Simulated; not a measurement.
# Vibrational modes of HgS

HgS, trigonal, space group P3₂21 (No. 154), with a = 4.164 Å and c = 9.473 Å. The arrows show how the atoms move in one of the vibrations at the zone centre; half a period later all arrows turn round. Modes computed with PBE+D3(BJ), with spin–orbit coupling by linear response (a plane-wave cutoff of 420 eV and 9 × 9 × 4 k-points), at the computed lattice constants.

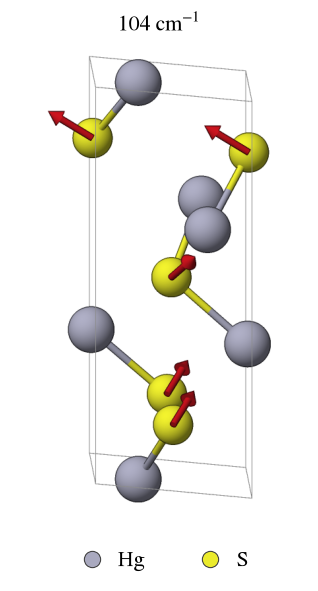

The mode at 104 cm⁻¹: S has 96 % of the kinetic energy. It absorbs infrared light. The electric field that a polar vibration sets up near the zone centre splits off a longitudinal mode at a higher frequency, which isn't drawn here.

Run time: 23 min on 8 threads of AMD EPYC 7B13 (Zen 3), shared host (DFPT phonons, PBE+D3(BJ), spin-orbit, HgS, 6 atoms, k-mesh 9×9×4, cutoff 420 eV).
